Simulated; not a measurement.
# Single-point calculation, with input and output: KCl

KCl (I4/mmm, 2 atoms in the cell), computed with DFT, PBEsol, all-electron LAPW, scalar-relativistic; levels at fixed fractional wave vectors of a strained or displaced cell, no spin polarisation.

The structure derives from an entry of the Crystallography Open Database. It belongs to a series of runs on one base structure; here: film at in-plane strain -0.01. Figures and captions count atoms from 1; the log counts them from 0 in places.

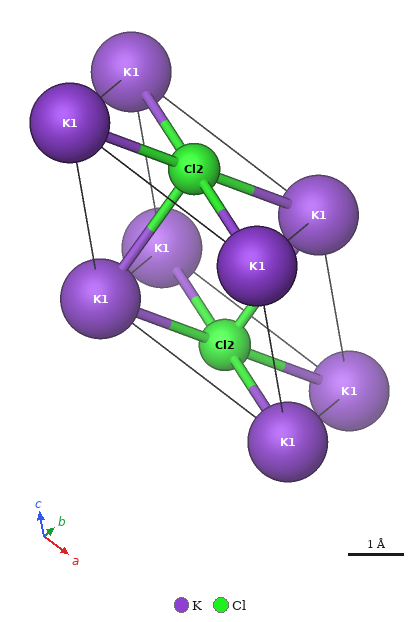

*The structure (ball-and-stick view of the reduced cell, seen slightly off an axis; atoms are numbered from 1 in the order of the input).*

Input:
```yaml
crystal:
  lattice:
    - [3.09006480533, 3.09006480533, 0.0]
    - [-3.09006480533, 3.09006480533, 0.0]
    - [0.0, 3.09006480533, 3.13093590342]
  atoms:
    - { symbol: K, position: [0.0, 0.0, 0.0] }
    - { symbol: Cl, position: [0.5, 0.5, 0.0] }
kpoints:
  mp_grid: { grid: [6, 6, 6] }
scf:
  occupations: { method: fixed }
  convergence: { dr2_threshold: 1.0e-10 }
hamiltonian:
  xc: pbesol
  pseudopotentials: { kind: all_electron, lapw: { basis_error: 0.0005 } }
output:
  forces: true
  stress: true
  eigenstates:
    kpoints:
      - [0.0, 0.0, 0.0]
      - [-0.5, -0.5, -0.5]
      - [-0.5, 0.5, 0.0]
      - [0.0, 0.0, -0.5]
      - [0.0, -0.5, -0.5]
      - [0.0, 0.5, 0.0]
      - [-0.5, 0.0, 0.0]
      - [-0.5, 0.0, -0.5]
  eigenvalues: true
```

Command:
```bash
dft run input.yaml --threads 1 --pin off --max-ram 3072MiB --backend cpu --events-out ev --progress --plain --runs-dir out
```

The program's output:
```
LAPW: plane waves up to 6.413 Å⁻¹, error target 5.0e-4 eV per atom; small_component_spin mean_spin; Cl in spheres of 1.519 Å, 15 of its electrons in bands, Dirac shells []; K in spheres of 1.571 Å, 9 of its electrons in bands, Dirac shells [] (how accurate: hamiltonian.pseudopotentials.lapw.basis_error, Limitations)
Engine: dft, x86_64-unknown-linux-gnu
Pseudopotentials: kind: all_electron
Pseudopotential: K, LAPW, valence charge 9, lapw/all_electron/scalar/gaussian/K, Koelling and Harmon's equation, gaussian nucleus
Pseudopotential: Cl, LAPW, valence charge 15, lapw/all_electron/scalar/gaussian/Cl, Koelling and Harmon's equation, gaussian nucleus
Functional definition: PBEsol
  exchange = pbesol_x
  correlation = pbesol_c
davidson cushion auto → on  (no smearing: the cushion is to keep the highest requested band from converging to the state above it; pin scf.eigensolver.cushion to override)
Crystal: 2 atoms, lattice volume = 59.791 Å³
Basis set: ecut = 156.68034903936478 eV, 267 PW (Γ), exchange–correlation at level 2
Bands: 16, of which v1, the nominal top of the filled ones, is band 12 counted from 1 (11 counted from 0)
Symmetry: 16 space group operations
Space group: I4/mmm (ITA 139), of the structure as read, at distance tolerance 3.9e-5 Å
k-points: 30 of 216
Non-local potential: K, projectors of the file, none
Non-local potential: Cl, projectors of the file, none
Initial density: superposition of atomic densities (chi_scale 0.1, normalization cell, long waves kept (reshape's long-wave potential 0.00 eV rms))
Initial wavefunctions: plane waves of lowest kinetic energy (no species holds an atomic orbital)
Functional: x = pbesol(κ = 0.804, μ = 0.12345679012345678), c = pbesol(β = 0.046)
iter 1 solved again at ethr=1.84e-3 eV; its pass at ethr=1.00e-1 eV (dr2=4.42e-1 eV) is discarded
SCF iter   1: F=—  HF=-28906.374334 eV  |F-HF|=—  |Δ(HF+E_count)|=         —  Δρ=1.79e-2  dr2=4.42e-1  ethr=1.84e-3  ⟨swp⟩=2.1  Hψ=3225  notcnv=0
preconditioner: auto → none  [insulator: Δε(μ)=5.821 eV  Ē_g=15.369 eV  n_scr=14 (ndim 8)  ℏωp=18.0 eV  f_vac=0.000  ε∞_Penn≈2.4]
iter 2 solved again at ethr=6.72e-5 eV; its pass at ethr=1.84e-3 eV (dr2=1.61e-2 eV) is discarded
SCF iter   2: F=—  HF=-28906.124977 eV  |F-HF|=—  |Δ(HF+E_count)|=   2.49e-1  Δρ=3.68e-3  dr2=1.61e-2  ethr=6.72e-5  ⟨swp⟩=2.1  Hψ=2743  notcnv=0
SCF iter   3: F=—  HF=-28906.125157 eV  |F-HF|=—  |Δ(HF+E_count)|=         —  Δρ=2.68e-3  dr2=9.67e-3  ethr=6.71e-5  ⟨swp⟩=3.0  Hψ=1713  notcnv=0
the basis was enlarged: its passes take 30.7 KiB over the memory plan, 1 of 1 planned eigensolver slots
SCF iter   4: F=—  HF=-28906.130612 eV  |F-HF|=—  |Δ(HF+E_count)|=   5.46e-3  Δρ=5.45e-4  dr2=3.82e-4  ethr=4.03e-5  ⟨swp⟩=3.2  Hψ=1722  notcnv=0
SCF iter   5: F=—  HF=-28906.131081 eV  |F-HF|=—  |Δ(HF+E_count)|=   4.68e-4  Δρ=7.25e-5  dr2=6.48e-6  ethr=1.59e-6  ⟨swp⟩=3.9  Hψ=1824  notcnv=0
SCF iter   6: F=—  HF=-28906.131089 eV  |F-HF|=—  |Δ(HF+E_count)|=   8.00e-6  Δρ=4.15e-6  dr2=1.94e-8  ethr=2.70e-8  ⟨swp⟩=4.0  Hψ=1884  notcnv=0
SCF iter   7: F=—  HF=-28906.131089 eV  |F-HF|=—  |Δ(HF+E_count)|=   3.14e-8  Δρ=7.60e-7  dr2=4.94e-10  ethr=8.08e-11  ⟨swp⟩=4.1  Hψ=2026  notcnv=0
SCF iter   8: F=-28906.131089 eV  HF=-28906.131089 eV  |F-HF|=2.36e-10  |Δ(HF+E_count)|=   2.59e-9  Δρ=1.43e-7  dr2=1.70e-11  ethr=3.43e-12 (applied; sched 2.06e-12)  ⟨swp⟩=4.0  Hψ=1866  notcnv=0
SCF 1 converged in 8 iterations: F = -28906.131089 eV  dr2 = 1.70e-11
NSCF: frozen V_eff on 8 k-points
SCF converged after 8 iterations
Free energy (F): -28906.131089 eV
Harris-Foulkes:  -28906.131089 eV  (|F-HF|=2.36e-10)
Internal energy: -28906.131089 eV  (E = F + TS)
E sigma→0 (E₀):  -28906.131089 eV
Fermi energy:    1.528904 eV
--- Per-component energies (eV) ---
  E_band       = -1684.013147
  E_kinetic    = 29078.924484
  E_xc         = -1637.295646
  E_electrostatic = -56347.759927  (all electrons and nuclei)
  E_smearing   = -0.000000  (= −TS)
  E_closure    = 0.000000  (closes the sum)
  E_atoms      = -28899.147947  (free atoms, spherical and without spin; not in F)
  Σ components = -28906.131089   (vs F -28906.131089, Δ=0.00e0)
  Basis errors (estimates in eV, not in F): energy 2.4e-4 per atom: plane waves 2.2e-4 (1.1e-4 summed), levels above the bands 0.0e0, relativity 1.2e-8, radial functions 2.2e-5, core shells 7.6e-7; eigenvalues (radial functions only) 5.3e-6; not estimated: angular momenta, meshes, grids; target (lapw.basis_error) 5.0e-4; muffin-tin radii Cl 1.519 Å, K 1.571 Å
--- Forces (eV/Å), atoms counted from 1 ---
  atom   1  K     -0.00000000    -0.00000000    -0.00000000
  atom   2  Cl    -0.00000000     0.00000000    -0.00000000
  max |Σ_I F_I| component: 1.01e-30 eV/Å
--- Stress (GPa, compression-positive) ---
        0.521002       0.000000       0.000000
        0.000000       0.521002      -0.000000
        0.000000      -0.000000       0.000242
  P = ⅓ Tr σ = 0.3474 GPa (3.474 kbar)
--- Band table (eV; the first three rows and the last of 30) ---
  k-point 0: bands = ["-241.1546", "-180.3620", "-180.3611", "-180.3611", "-25.4181", "-10.6139", "-8.9474", "-8.9474", "-8.9459", "1.5178", "1.5289", "1.5289", "6.6844", "9.7539", "9.8437", "9.8437"]
  k-point 1: bands = ["-241.1546", "-180.3620", "-180.3611", "-180.3611", "-25.4137", "-10.6553", "-8.9635", "-8.9635", "-8.8780", "1.0730", "1.4570", "1.4570", "7.4939", "9.0932", "10.5627", "10.5627"]
  k-point 2: bands = ["-241.1546", "-180.3620", "-180.3611", "-180.3611", "-25.4051", "-10.6074", "-8.9961", "-8.9961", "-8.9571", "0.7543", "1.3443", "1.3443", "8.2187", "8.9359", "11.4202", "12.1232"]
  k-point 29: bands = ["-241.1546", "-180.3620", "-180.3611", "-180.3611", "-25.4000", "-10.5718", "-9.0969", "-9.0455", "-8.9002", "0.9203", "1.0685", "1.1417", "8.6260", "10.3989", "10.6874", "11.7805"]
```

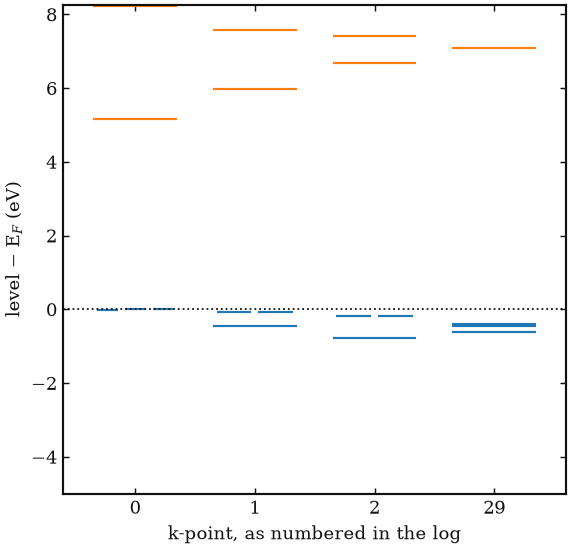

*Kohn–Sham levels near the Fermi level (dotted) at the few k-points that the log prints; levels within 0.02 eV of each other stand side by side.*

Among these points the highest filled and lowest empty levels are 5.16 eV apart, which is the gap on the mesh.

Summary:

```csv
quantity,value
outcome,converged
space group (tolerance 0.01 Å),I4/mmm (139)
electrons in bands (core shells apart),24
free energy,−28906.1311 eV
Fermi energy,1.529 eV
gap on the k-point mesh,5.16 eV
pressure,0.35 GPa
largest force (length of the vector),under 0.001 eV/Å
hardware,"1 thread of Intel Xeon (Sapphire Rapids), 64 GiB of memory available, shared host"
wall time,3.9 s
peak memory,0.3 GiB
```
